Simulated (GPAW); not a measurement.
# Cost against accuracy in the optics of LiCl, part 2 of 2

Settings are changed, step by step, from a base run on LiCl. The cell comes from an older database entry, whose edges can differ from later determinations, mostly by under a per cent.

GPAW 26.7.0; DFT, LDA, plane-wave PAW (GPAW data sets), scalar-relativistic, RPA, optical limit.

So far, electronic dielectric constant ε∞, mean over x, y and z (by symmetry where fewer were run): step 4 (dielectric function, RPA) 2.86.

The database entry behind the starting cell differs from later determinations by our own check (0.1 to 0.3 % short, probably kX units), so it need not match the best structure at ambient conditions.

**8. Scissors of 1.5 eV**

A scissors shift moves all empty bands up rigidly, as a cheap stand-in for the quasiparticle correction.

This step: DFT, LDA, plane-wave PAW (GPAW data sets), scalar-relativistic, RPA, optical limit (GPAW 26.7.0).

df.py

```python
from gpaw.response.df import DielectricFunction

df = DielectricFunction('full.gpw', frequencies={'type': 'nonlinear', 'domega0': 0.03, 'omega2': 8},
                        ecut=50,
                        eta=0.1,
                        nbands=23,
                        eshift=1.5,
                        txt='df.txt')
for direction in ['x']:
    df.get_dielectric_function(xc='RPA', direction=direction, filename=f'df_{direction}.csv')
```

The run is started by

```console
$ OMP_NUM_THREADS=1 python df.py
```

Numbers of over 12 decimals in the logs are rounded to 6 here.

The log of the run:

```text
Using integrator: PointIntegrator
NonLinearFrequencyDescriptor(from 0.000 to 51.418 eV, 469 points)
Nonperiodic BCs:  [False False False]
Using integrator: PointIntegrator
NonLinearFrequencyDescriptor(from 0.000 to 51.418 eV, 469 points)
Nonperiodic BCs:  [False False False]

Calculating chi0 body with:
    Ground state adapter containing:
    Number of spins: 1
    Number of kpoints: 2197
    Number of irreducible kpoints: 84
    Number of completely occupied states: 4
    Number of partially occupied states: 4

    Linear response parametrization:
    q_c: [0.0, 0.0, 0.0]
[...]
Calculating chi0 optical extensions with:
    Ground state adapter containing:
    Number of spins: 1
    Number of kpoints: 2197
    Number of irreducible kpoints: 84
    Number of completely occupied states: 4
    Number of partially occupied states: 4

    Linear response parametrization:
    Number of frequency points: 469
    Planewave cutoff: 50.0
    Number of bands: 23
    Number of planewaves: 27
    Broadening (eta): 0.1
Integrating chi0 head and wings.

Symmetries of q_c:
    Direct symmetries (Uq -> q): 48
    Indirect symmetries (TUq -> q): 0
In total 48 allowed symmetries.

84 groups of equivalent kpoints. 96.176604% reduction.

Integral kind: spectral function wings
```

It took 5 s on 1 thread of Arm Neoverse V1, shared host; peak memory 0.18 GiB.

Read-outs, printed or worked out from the files:

- electronic dielectric constant ε∞, mean over x, y and z (by symmetry where fewer were run): 2.628
- main peak of Im epsilon, first axis: 9.701 eV

The Im ε has structure finer than the step of the table below, so its rows give means over 0.5 eV, whole bins alone (the curve runs from 0 to 15.0 eV). Peaks (eV: height): base run 7.61: 4.43, 8.21: 4.83, 9.02: 4.44, 9.62: 3.61, 10.66: 3.83, 11.71: 3.43; scissors of 1.5 eV 9.09: 4.39, 9.68: 4.71, 10.52: 4.43, 11.10: 3.58, 12.18: 3.86, 13.17: 3.45.

The runs together. Im ε against photon energy; means over each step:

| photon energy (eV) | base run | scissors of 1.5 eV |
| --- | --- | --- |
| 0.5 | 0.00207 | 0.00129 |
| 1.0 | 0.00424 | 0.00262 |
| 1.5 | 0.00660 | 0.00403 |
| 2.0 | 0.00927 | 0.00557 |
| 2.5 | 0.0124 | 0.00730 |
| 3.0 | 0.0164 | 0.00929 |
| 3.5 | 0.0215 | 0.0117 |
| 4.0 | 0.0286 | 0.0146 |
| 4.5 | 0.0393 | 0.0183 |
| 5.0 | 0.0573 | 0.0233 |
| 5.5 | 0.0968 | 0.0302 |
| 6.0 | 0.318 | 0.0408 |
| 6.5 | 1.10 | 0.0587 |
| 7.0 | 3.19 | 0.0983 |
| 7.5 | 3.82 | 0.319 |
| 8.0 | 3.53 | 1.10 |
| 8.5 | 3.75 | 3.20 |
| 9.0 | 3.88 | 3.81 |
| 9.5 | 3.07 | 3.55 |
| 10.0 | 3.22 | 3.75 |
| 10.5 | 3.33 | 3.90 |
| 11.0 | 2.71 | 3.08 |
| 11.5 | 3.11 | 3.23 |
| 12.0 | 3.20 | 3.33 |
| 12.5 | 2.88 | 2.73 |
| 13.0 | 2.83 | 3.13 |
| 13.5 | 1.99 | 3.23 |
| 14.0 | 1.34 | 2.92 |
| 14.5 | 0.861 | 2.88 |

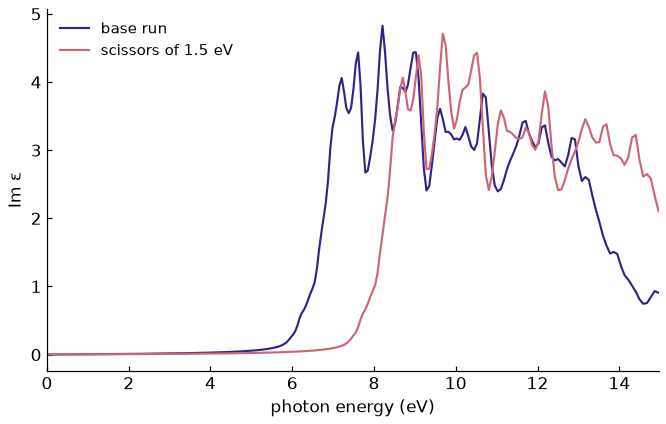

Im ε against photon energy.

ε∞ goes from 2.86 to 2.63 and the main peak goes from 8.21 to 9.70 eV, at about the same cost with the bands' step included (this step alone took 5 s, against 5.1 s).

**9. The ladder**

Missteps, static runs and runs along another axis are left out of this table.

Times include the step that made the bands; memory is that of the last step alone.

Times are for 1 thread of Arm Neoverse V1, shared host. Results by setting:

| no. | run | electronic dielectric constant ε∞, mean over x, y and z (by symmetry where fewer were run) | main peak of Im epsilon, first axis (eV) | time | memory (GiB) |
| --- | --- | --- | --- | --- | --- |
| 1 | dielectric function, RPA | 2.857 | 8.207 | 32 s | 0.18 |
| 2 | local-field cutoff, 130 eV | 2.847 | 8.217 | 35 s | 0.44 |
| 3 | long-range kernel, α = 0.1 with scissors of 0.5 eV | 2.801 | 8.701 | 32 s | 0.18 |
| 4 | scissors of 1.5 eV | 2.628 | 9.701 | 32 s | 0.18 |

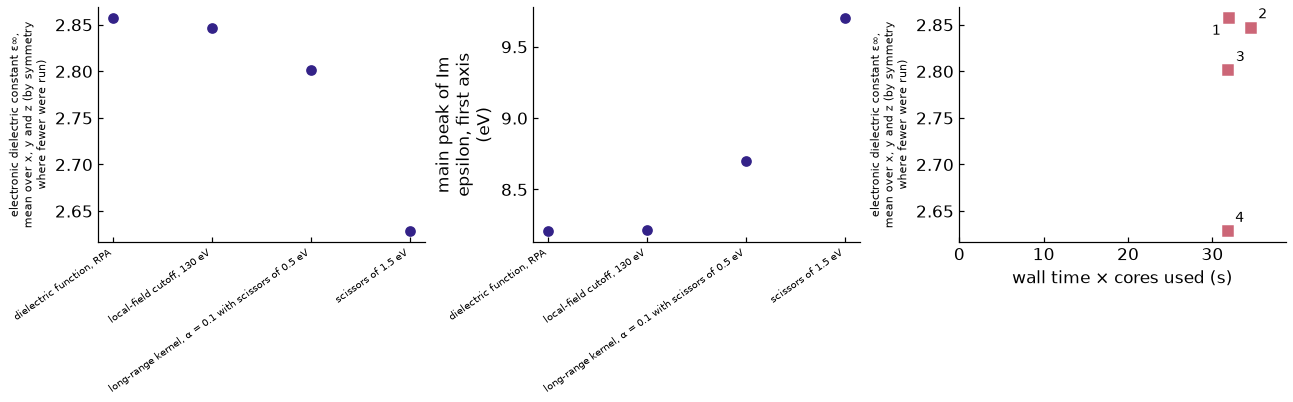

The series as plots; the last panel sets the first result against cost, with the runs numbered as in the table.

**10. What came out**

| Item | Value |
| --- | --- |
| electronic dielectric constant ε∞, mean over x, y and z (by symmetry where fewer were run) (RPA) | 2.86 |
| main peak of Im epsilon, first axis | 8.21 eV |

What this shows: ε∞, missteps apart, moves most in “scissors of 1.5 eV” (-8 %) and “long-range kernel, α = 0.1 with scissors of 0.5 eV” (-2 %). It changes by under 1 % in “local-field cutoff, 130 eV”. On the mesh the gap is 5.98 eV and the least direct gap 5.99 eV. Across the runs of step 9 the electronic dielectric constant ε∞, mean over x, y and z (by symmetry where fewer were run) runs from 2.63 (scissors of 1.5 eV) to 2.86 (dielectric function, RPA). In the base spectrum excitons and phonon-assisted transitions are missing; LDA gaps are as a rule too small, which pulls the onset down and ε∞ up. Long-range and bootstrap kernels model the attraction of electron and hole only roughly. The sum runs over mesh points, so small or evenly spaced maxima can still be ripples of the mesh.

[Machine, clock and banner lines and Python warnings are left out of the logs.]

[Logs are printed without paths, hosts, clocks, repeated set-up lines and the standing remarks that a program may print on its own settings, such as how far it seeks lower states.]

[Hosts, paths, dates, database ids (printed as entryN), source tags and the programs' standing remarks are cut or masked in the printed files.]
